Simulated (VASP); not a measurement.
# Electronic density of states of AlRu

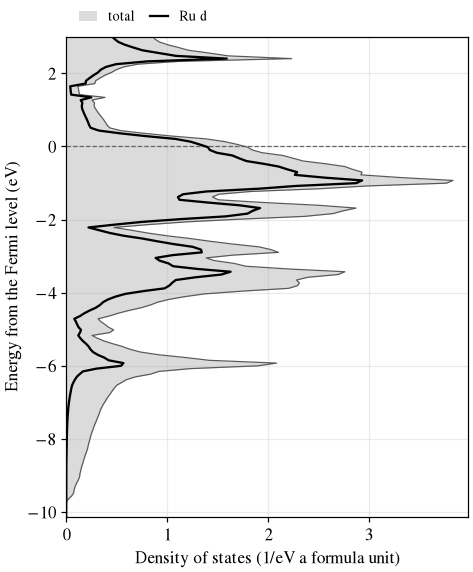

AlRu in the cubic space group Pm3̄m, with a = 2.974 Å. Computed with AM05 in VASP (11 × 11 × 11 k-points). The cell was relaxed with AM05. Zero is the Fermi level.

At the Fermi level there are 1.8 states per eV and formula unit; within 0.3 eV of it the states are mostly Ru d (about 75 %). Free of electron–phonon enhancement, the electronic heat capacity that goes with it has γ = 4.3 mJ/(mol K²). From about −9.6 eV up to zero the filled states follow one another without a break and hold 11 electrons a formula unit; taken together they are mostly Ru d (about 55 %). The run's other 6 electrons a formula unit lie deeper. Shares are parts of the total, and like the curves by orbital they count only what lies inside spheres round the atoms. The run leaves out spin–orbit coupling, which splits some of these states by up to a few tenths of an eV.

Cost of the run (VASP, SCF and DOS, AM05, AlRu, 2 atoms, k-mesh 11×11×11, cutoff 400 eV): 23 s of wall time on 2 MPI ranks of AMD EPYC 7R43 (Zen 3), shared host.
